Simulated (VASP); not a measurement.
# Electron bands of TiSi₂, by element

TiSi₂, orthorhombic, space group Fddd (No. 70); a = 4.805 Å, b = 8.264 Å and c = 8.519 Å. Computed with rev-vdW-DF2 in VASP (6 × 6 × 6 k-points). The size of the dots shows how much of each state lies on each element, as shares of the weight projected on atoms.

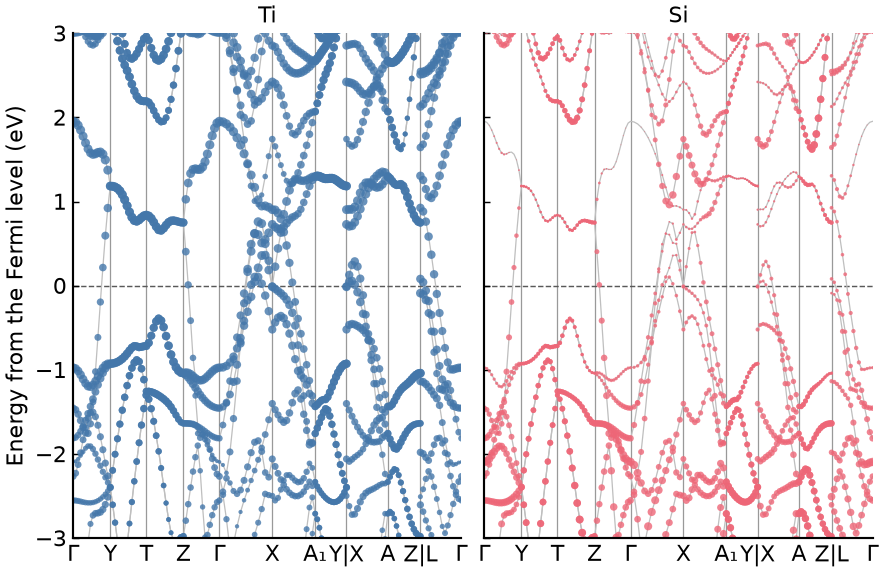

Within 0.3 eV of the Fermi level the states on these lines have 84 % of their weight on Ti and 16 % on Si.

Run time: 2.2 min on 4 MPI ranks of Intel Xeon Platinum 8259CL at 2.50GHz (Skylake/Cascade Lake), shared host (VASP, SCF and bands, rev-vdW-DF2, TiSi2, 6 atoms, k-mesh 6×6×6, cutoff 400 eV).
